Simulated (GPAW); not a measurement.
# Optical spectrum of MoS2, level by level

How far do the settings move the optical read-outs of MoS2?

Main program and level: GPAW 26.7.0; DFT, LDA, plane-wave PAW (GPAW data sets), scalar-relativistic, RPA, optical limit.

## (1) Starting point

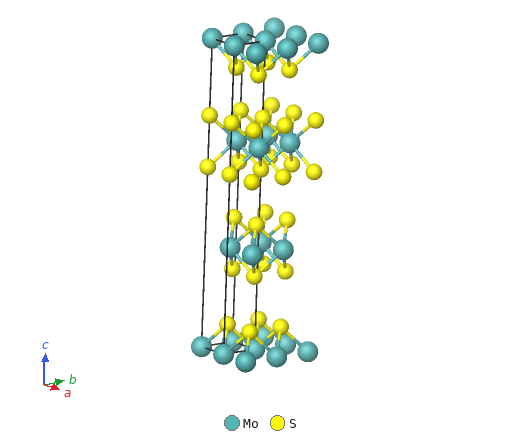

Start, viewed slightly off an axis; molybdenum teal, sulfur yellow. 2×2×1 cells are drawn. This picture shows the conventional cell, with its axes. Bonds to atoms that aren't drawn are left out. Some periodic images of atoms are drawn too.

## (2) Ground state

The self-consistent density comes first; it also tells whether there is a gap, which decides the occupations and the need for a Drude term.

This step: DFT, LDA, plane-wave PAW (GPAW data sets), scalar-relativistic, ground state (GPAW 26.7.0).

Contents of gs.py:

```python
from ase import Atoms
from ase.dft.bandgap import bandgap
from gpaw import GPAW, PW, FermiDirac

atoms = Atoms(['Mo', 'S', 'S'],
              cell=[[1.579999999983, 0.912213425310, 6.150000000000],
                    [-1.579999999983, 0.912213425310, 6.150000000000],
                    [0.000000000000, -1.824426850620, 6.150000000000]],
              scaled_positions=[[0.000000000000, 0.000000000000, 0.000000000000],
                                [0.417000000000, 0.417000000000, 0.417000000000],
                                [0.250000000000, 0.250000000000, 0.250000000000]],
              pbc=[True, True, True])
atoms.calc = GPAW(mode=PW(450), xc='LDA', kpts={'size': (8, 8, 8), 'gamma': True},
                  occupations=FermiDirac(0.05), maxiter=150, txt='gs.txt')
print('energy (eV)', atoms.get_potential_energy())
print('Fermi level (eV)', atoms.calc.get_fermi_level())
print('valence electrons', atoms.calc.get_number_of_electrons())
print('gap (eV)', bandgap(atoms.calc, output=None)[0])
print('direct gap (eV)', bandgap(atoms.calc, direct=True, output=None)[0])
atoms.calc.write('gs.gpw')
```

On the command line:

```console
OMP_NUM_THREADS=1 python gs.py
```

Numbers of over 12 decimals in the logs are rounded to 6 here.

The log of the run:

```text
__  _  _
 | _ |_)|_||  |
 |__||  | ||/\| - 26.7.0

Versions:
  Python: 3.12.14
  ASE:    3.29.0
  Numpy:  2.5.5
  Scipy:  1.18.1
  Libxc:  7.0.0

Input parameters:
  mode=PW(ecut=450.000000),
  kpts=MonkhorstPack(size=(8, 8, 8), gamma=True),
  maxiter=150,
  occupations=Occupations(name='fermi-dirac', width=0.05, fixmagmom=False),
  xc=XC(name='LDA')

Diagonalizing LCAO Hamiltonian
Converting LCAO to pw mode

       S

[...]
|         18 |        16.070 |     0.000 |
|         19 |        16.390 |     0.000 |

Gap: 0.950 eV
Transition (v -> c):
  (s=0, k=64, n=12, [0.50, 0.50, 0.50]) -> (s=0, k=8, n=13, [0.25, 0.00, -0.12])
Direct/indirect transitions are different
Direct gap: 2.003 eV
Transition at: (s=0, k=22, n=12, [0.38, 0.00, -0.38])

--- standard output ---
energy (eV) -24.824228
Fermi level (eV) 8.526062
valence electrons 26.0
gap (eV) 0.950342
direct gap (eV) 2.003046
[key lines of the parts left out:]
Converged in 10 steps
Free energy:     -24.824229
dipole moment: (-0.000000, -0.000000, -86.451474)  # |e|*Ang
```

Elapsed: 26 s, on 1 thread of Intel Xeon 6975P-C (Granite Rapids), shared host; peak memory 0.21 GiB.

Numbers from this step:

```
energy                 : -24.82 eV
Fermi energy           : 8.526 eV
gap on the k-mesh      : 0.9503 eV
direct gap on the mesh : 2.003 eV
electrons              : 26
```

There is a gap, 0.95 eV on this mesh (points off the mesh can give less), so no carriers' term is needed.

## (3) Bands for the response

At the fixed density, many empty bands are solved on the mesh of the response, since the spectrum sums over them.

This step: DFT, LDA, plane-wave PAW (GPAW data sets), scalar-relativistic, bands at fixed density (GPAW 26.7.0).

Contents of nscf.py:

```python
from ase.dft.bandgap import bandgap
from gpaw import GPAW, FermiDirac

calc = GPAW('gs.gpw').fixed_density(kpts={'size': (18, 18, 18), 'gamma': True}, nbands=46, convergence={'bands': 40},
                                    occupations=FermiDirac(0.001), txt='nscf.txt')
print('gap (eV)', bandgap(calc, output=None)[0])
print('direct gap (eV)', bandgap(calc, direct=True, output=None)[0])
print('top band over the Fermi level (eV)', min(calc.get_eigenvalues(kpt=k)[39] for k in range(len(calc.get_ibz_k_points()))) - calc.get_fermi_level())
calc.write('full.gpw', mode='all')
```

On the command line:

```console
OMP_NUM_THREADS=1 python nscf.py
```

The log of the run:

```text
Diagonalizing LCAO Hamiltonian
Converting LCAO to pw mode
convergence criteria:
- Maximum integral of absolute [eigenst]ate change: 4e-08 eV^2 / valence electron
maximum number of iterations: 150

SCF iterations
|iter     |      energy | eigst |  dens |
|iter:   1||             | +3.34 |       |
|iter:   2||             | +2.02 |       |
|iter:   3||             | +1.09 |       |
[...]
|iter:  12||             | -6.68 |       |
|iter:  13||             | -7.29 |       |
|iter:  14||             | -7.76c|       |
SCF steps: 14
  __  _  _
 | _ |_)|_||  |
 |__||  | ||/\| - 26.7.0

Versions:
  Python: 3.12.14
  ASE:    3.29.0
  Numpy:  2.5.5
  Scipy:  1.18.1
  Libxc:  7.0.0

Input parameters:
  mode=PW(ecut=450.000000),
  convergence={'bands': 40},
  gpts=array([32, 32, 32]),
  kpts=MonkhorstPack(size=(18, 18, 18), gamma=True),
  maxiter=150,
  nbands=46,
  occupations=Occupations(name='fermi-dirac', width=0.001, fixmagmom=False),
  parallel={},
  xc=XC(name='LDA')

--- standard output ---
gap (eV) 0.862953
direct gap (eV) 1.693148
top band over the Fermi level (eV) 26.196272
```

The job ended after 9.7 min (1 thread; peak memory 0.85 GiB).

Read-outs, printed or worked out from the files:

```
gap on the k-mesh      : 0.8630 eV
direct gap on the mesh : 1.693 eV
```

## (4) Dielectric function, RPA

Local fields let the induced charge screen the field inside the cell, which as a rule lowers ε, most along directions where the density is uneven.

This step: DFT, LDA, plane-wave PAW (GPAW data sets), scalar-relativistic, RPA, optical limit (GPAW 26.7.0).

Contents of df.py:

```python
from gpaw.response.df import DielectricFunction

df = DielectricFunction('full.gpw', frequencies={'type': 'nonlinear', 'domega0': 0.03, 'omega2': 8},
                        ecut=80,
                        eta=0.1,
                        nbands=40,
                        txt='df.txt')
for direction in ['x', 'z']:
    df.get_dielectric_function(xc='RPA', direction=direction, filename=f'df_{direction}.csv')
```

On the command line:

```console
OMP_NUM_THREADS=1 python df.py
```

The log of the run:

```text
Using integrator: PointIntegrator
NonLinearFrequencyDescriptor(from 0.000 to 90.926 eV, 532 points)
Nonperiodic BCs:  [False False False]
Using integrator: PointIntegrator
NonLinearFrequencyDescriptor(from 0.000 to 90.926 eV, 532 points)
Nonperiodic BCs:  [False False False]

Calculating chi0 body with:
    Ground state adapter containing:
    Number of spins: 1
    Number of kpoints: 5832
    Number of irreducible kpoints: 580
    Number of completely occupied states: 13
    Number of partially occupied states: 13

    Linear response parametrization:
    q_c: [0.0, 0.0, 0.0]
[...]
Calculating chi0 optical extensions with:
    Ground state adapter containing:
    Number of spins: 1
    Number of kpoints: 5832
    Number of irreducible kpoints: 580
    Number of completely occupied states: 13
    Number of partially occupied states: 13

    Linear response parametrization:
    Number of frequency points: 532
    Planewave cutoff: 80.0
    Number of bands: 40
    Number of planewaves: 87
    Broadening (eta): 0.1
Integrating chi0 head and wings.

Symmetries of q_c:
    Direct symmetries (Uq -> q): 6
    Indirect symmetries (TUq -> q): 6
In total 12 allowed symmetries.

580 groups of equivalent kpoints. 90.054870% reduction.

Integral kind: spectral function wings
```

It took 2.4 min on 1 thread; peak memory 0.5 GiB.

This step gave:

| Item | Value |
| --- | --- |
| electronic dielectric constant ε∞, mean over x, y and z (by symmetry where fewer were run) | 11.19 |
| main peak of Im epsilon, first axis | 2.963 eV |

The Im ε has structure finer than the step of the table below, so its rows give means over 2 eV, whole bins alone (the curve runs from 0 to 19.9 eV). Peaks (eV: height): E ∥ x 3.0: 25.7; E ∥ z 2.5: 5.69, 4.9: 3.50, 9.3: 6.18.

Values under the direct gap are tails of Lorentzian lines. Im ε against photon energy; means over each step:

```
photon energy (eV)  E ∥ x  E ∥ z
                 2   8.17   1.91
                 4   15.0   3.14
                 6   7.17   2.89
                 8   3.04   3.46
                10   3.60   5.81
                12   2.97   4.70
                14   1.84   2.58
                16   1.10   1.66
                18  0.895   1.21
```

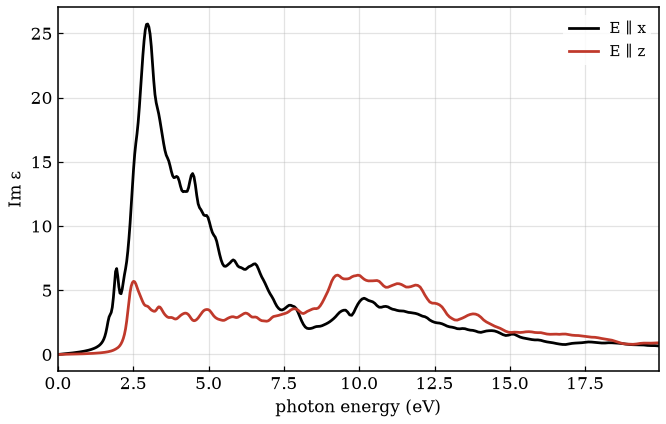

Im ε against photon energy.

## (5) Bootstrap kernel with scissors of 0.5 eV

A long-range kernel whose strength is iterated with ε.

This step: DFT, LDA, plane-wave PAW (GPAW data sets), scalar-relativistic, linear-response TDDFT with the bootstrap kernel, optical limit (GPAW 26.7.0).

Contents of df.py:

```python
from gpaw.response.df import DielectricFunction

df = DielectricFunction('full.gpw', frequencies={'type': 'nonlinear', 'domega0': 0.03, 'omega2': 8},
                        ecut=80,
                        eta=0.1,
                        nbands=40,
                        eshift=0.5,
                        txt='df.txt')
for direction in ['x']:
    df.get_dielectric_function(xc='Bootstrap', direction=direction, filename=f'df_{direction}.csv')
```

On the command line:

```console
OMP_NUM_THREADS=1 python df.py
```

The log of the run:

```text
Using integrator: PointIntegrator
NonLinearFrequencyDescriptor(from 0.000 to 90.926 eV, 532 points)
Nonperiodic BCs:  [False False False]
Using integrator: PointIntegrator
NonLinearFrequencyDescriptor(from 0.000 to 90.926 eV, 532 points)
Nonperiodic BCs:  [False False False]

Calculating chi0 body with:
    Ground state adapter containing:
    Number of spins: 1
    Number of kpoints: 5832
    Number of irreducible kpoints: 580
    Number of completely occupied states: 13
    Number of partially occupied states: 13

    Linear response parametrization:
    q_c: [0.0, 0.0, 0.0]
[...]
Calculating chi0 optical extensions with:
    Ground state adapter containing:
    Number of spins: 1
    Number of kpoints: 5832
    Number of irreducible kpoints: 580
    Number of completely occupied states: 13
    Number of partially occupied states: 13

    Linear response parametrization:
    Number of frequency points: 532
    Planewave cutoff: 80.0
    Number of bands: 40
    Number of planewaves: 87
    Broadening (eta): 0.1
Integrating chi0 head and wings.

Symmetries of q_c:
    Direct symmetries (Uq -> q): 6
    Indirect symmetries (TUq -> q): 6
In total 12 allowed symmetries.

580 groups of equivalent kpoints. 90.054870% reduction.

Integral kind: spectral function wings
```

The job ended after 2.1 min (1 thread; peak memory 0.51 GiB).

This step gave:

```
electronic dielectric constant ε∞ along x : 13.12
main peak of Im epsilon, first axis       : 3.394 eV
```

The runs together. Table of Im ε by photon energy; read off at these points:

```
photon energy (eV)  base run  bootstrap kernel with scissors of 0.5 eV
               0.0         0                                         0
               1.0     0.323                                     0.204
               2.0      5.76                                      1.40
               3.0      25.6                                      19.0
               3.4      18.0                                      29.5
               4.0      13.7                                      16.6
               5.0      10.5                                      13.6
               6.0      6.84                                      6.67
               7.0      4.91                                      6.80
               8.0      3.10                                      3.42
               9.0      2.52                                      2.08
              10.0      4.07                                      3.43
              10.2      4.34                                      3.07
              11.0      3.64                                      3.94
              12.0      3.09                                      3.29
              13.0      2.15                                      2.44
              14.0      1.73                                      1.96
              15.0      1.54                                      1.78
              16.0      1.11                                      1.24
              17.0     0.836                                     0.862
              18.0     0.903                                     0.939
              19.0     0.773                                     0.885
```

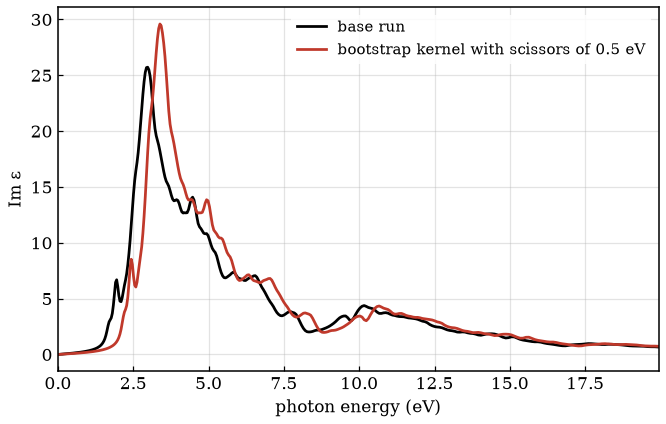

Im ε against photon energy.

ε∞ along x goes from 13.7 to 13.1 and the main peak goes from 2.96 to 3.39 eV, at about the same cost with the bands' step included (this step alone took 2.1 min, against 2.4 min). Kernel and scissors change together here, so their effects are mixed. The two runs hold different numbers of directions, so their times don't compare closely.

## (6) Another setting tried

In this try the input is made faulty on purpose, to show what that does.

This step: DFT, LDA, plane-wave PAW (GPAW data sets), scalar-relativistic, RPA, optical limit (GPAW 26.7.0).

Contents of df.py:

```python
from gpaw.response.df import DielectricFunction

df = DielectricFunction('full.gpw', frequencies={'type': 'nonlinear', 'domega0': 0.03, 'omega2': 8},
                        ecut=80,
                        eta=0.005,
                        nbands=40,
                        txt='df.txt')
for direction in ['x']:
    df.get_dielectric_function(xc='RPA', direction=direction, filename=f'df_{direction}.csv')
```

On the command line:

```console
OMP_NUM_THREADS=1 python df.py
```

The log of the run:

```text
Using integrator: PointIntegrator
NonLinearFrequencyDescriptor(from 0.000 to 90.926 eV, 532 points)
Nonperiodic BCs:  [False False False]
Using integrator: PointIntegrator
NonLinearFrequencyDescriptor(from 0.000 to 90.926 eV, 532 points)
Nonperiodic BCs:  [False False False]

Calculating chi0 body with:
    Ground state adapter containing:
    Number of spins: 1
    Number of kpoints: 5832
    Number of irreducible kpoints: 580
    Number of completely occupied states: 13
    Number of partially occupied states: 13

    Linear response parametrization:
    q_c: [0.0, 0.0, 0.0]
    Number of frequency points: 532
    Planewave cutoff: 80.0
    Number of bands: 40
    Number of planewaves: 87
    Broadening (eta): 0.005

Integrating chi0 body.

Symmetries of q_c:
    Direct symmetries (Uq -> q): 6
    Indirect symmetries (TUq -> q): 6
In total 12 allowed symmetries.

580 groups of equivalent kpoints. 90.054870% reduction.

Integral kind: spectral function

Calculating chi0 optical extensions with:
    Ground state adapter containing:
    Number of spins: 1
    Number of kpoints: 5832
    Number of irreducible kpoints: 580
    Number of completely occupied states: 13
    Number of partially occupied states: 13

    Linear response parametrization:
    Number of frequency points: 532
    Planewave cutoff: 80.0
    Number of bands: 40
    Number of planewaves: 87
    Broadening (eta): 0.005
Integrating chi0 head and wings.

Symmetries of q_c:
    Direct symmetries (Uq -> q): 6
    Indirect symmetries (TUq -> q): 6
In total 12 allowed symmetries.

580 groups of equivalent kpoints. 90.054870% reduction.

Integral kind: spectral function wings
```

The job ended after 2.2 min (1 thread; peak memory 0.51 GiB).

The run finished. A setting was moved off its sound value on purpose, so it serves as a test and not as the result.

The fault put into the input: a broadening far under the mesh's level spacing.

The base run's input doesn't have this fault.

ε∞ along x hardly moves (13.75 to 13.76), at about the same cost with the bands' step included (this step alone took 2.2 min, against 2.4 min). The lines are 0.005 eV wide here and 0.1 eV there, which moves peaks by itself.

The Im ε has structure finer than the step of the table below, so its rows give means over 1 eV, whole bins alone (the curve runs from 0 to 19.9 eV). Peaks (eV: height): sound run 3.0: 25.7; this run 1.7: 8.20, 1.9: 20.6, 2.5: 20.2, 2.9: 32.9, 3.3: 21.3, 4.5: 17.3, 4.9: 13.2.

The runs together. The Im ε by photon energy; means over each step:

```
photon energy (eV)  sound run  this run
                 1      0.397    0.0203
                 2       5.66      4.86
                 3       20.7      23.0
                 4       13.9      14.1
                 5       10.2      10.3
                 6       6.93      6.88
                 7       5.05      5.03
                 8       2.96      2.85
                 9       2.64      2.56
                10       3.81      3.92
                11       3.60      3.63
                12       3.02      3.06
                13       2.20      2.18
                14       1.84      1.83
                15       1.53      1.52
                16       1.08      1.05
                17      0.852     0.813
                18      0.925     0.933
                19      0.795     0.792
```

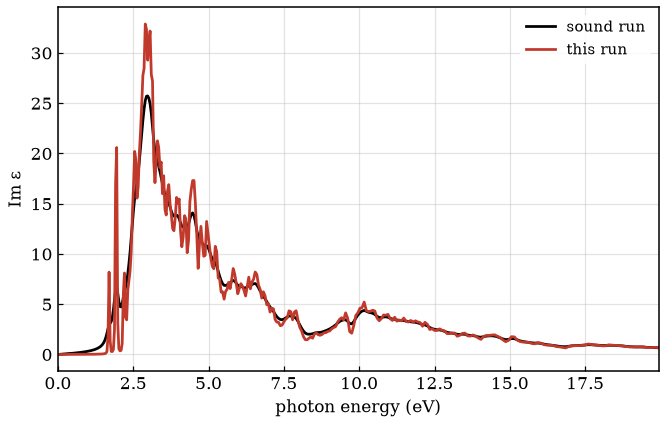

Im ε against photon energy.

## (7) Long-range kernel, α = 0.1 with scissors of 1.5 eV

The long-range kernel −α/q² adds an attraction of electron and hole with one typed parameter; it suits continuum excitons, not bound series.

This step: DFT, LDA, plane-wave PAW (GPAW data sets), scalar-relativistic, linear-response TDDFT with the long-range kernel, α = 0.1, optical limit (GPAW 26.7.0).

Contents of df.py:

```python
from gpaw.response.df import DielectricFunction

df = DielectricFunction('full.gpw', frequencies={'type': 'nonlinear', 'domega0': 0.03, 'omega2': 8},
                        ecut=80,
                        eta=0.1,
                        nbands=40,
                        eshift=1.5,
                        txt='df.txt')
for direction in ['x']:
    df.get_dielectric_function(xc='LR0.1', direction=direction, filename=f'df_{direction}.csv')
```

On the command line:

```console
OMP_NUM_THREADS=1 python df.py
```

The log of the run:

```text
Using integrator: PointIntegrator
NonLinearFrequencyDescriptor(from 0.000 to 90.926 eV, 532 points)
Nonperiodic BCs:  [False False False]
Using integrator: PointIntegrator
NonLinearFrequencyDescriptor(from 0.000 to 90.926 eV, 532 points)
Nonperiodic BCs:  [False False False]

Calculating chi0 body with:
    Ground state adapter containing:
    Number of spins: 1
    Number of kpoints: 5832
    Number of irreducible kpoints: 580
    Number of completely occupied states: 13
    Number of partially occupied states: 13

    Linear response parametrization:
    q_c: [0.0, 0.0, 0.0]
[...]
Calculating chi0 optical extensions with:
    Ground state adapter containing:
    Number of spins: 1
    Number of kpoints: 5832
    Number of irreducible kpoints: 580
    Number of completely occupied states: 13
    Number of partially occupied states: 13

    Linear response parametrization:
    Number of frequency points: 532
    Planewave cutoff: 80.0
    Number of bands: 40
    Number of planewaves: 87
    Broadening (eta): 0.1
Integrating chi0 head and wings.

Symmetries of q_c:
    Direct symmetries (Uq -> q): 6
    Indirect symmetries (TUq -> q): 6
In total 12 allowed symmetries.

580 groups of equivalent kpoints. 90.054870% reduction.

Integral kind: spectral function wings
```

Run time: 2.1 min. Hardware: 1 thread; peak memory 0.51 GiB.

Read-outs, printed or worked out from the files:

* electronic dielectric constant ε∞ along x: 10.94
* main peak of Im epsilon, first axis: 4.376 eV

The Im ε has structure finer than the step of the table below, so its rows give means over 2 eV, whole bins alone (the curve runs from 0 to 19.9 eV). Peaks (eV: height): base run 3.0: 25.7; long-range kernel, α = 0.1 with scissors of 1.5 eV 4.4: 30.5.

The runs together. The Im ε by photon energy; means over each step:

```
photon energy (eV)  base run  long-range kernel, α = 0.1 with scissors of 1.5 eV
                 2      8.17                                               0.372
                 4      15.0                                                16.0
                 6      7.17                                                11.7
                 8      3.04                                                5.70
                10      3.60                                                2.74
                12      2.97                                                3.64
                14      1.84                                                2.54
                16      1.10                                                1.64
                18     0.895                                               0.952
```

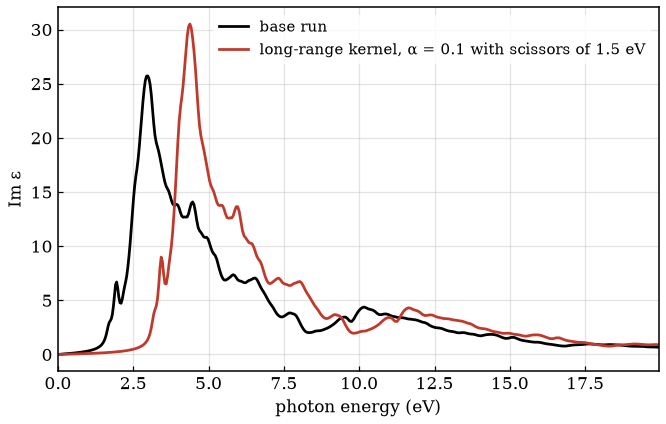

Im ε against photon energy.

ε∞ along x goes from 13.7 to 10.9 and the main peak goes from 2.96 to 4.38 eV, at about the same cost with the bands' step included (this step alone took 2.1 min, against 2.4 min). Kernel and scissors change together here, so their effects are mixed. The two runs hold different numbers of directions, so their times don't compare closely.

[end of part 1 of 2]

[Machine, clock and banner lines and Python warnings are left out of the logs.]

[Logs are printed without paths, hosts, clocks, repeated set-up lines and the standing remarks that a program may print on its own settings, such as how far it seeks lower states.]

[Hosts, paths, dates, database ids (printed as entryN), source tags and the programs' standing remarks are cut or masked in the printed files.]
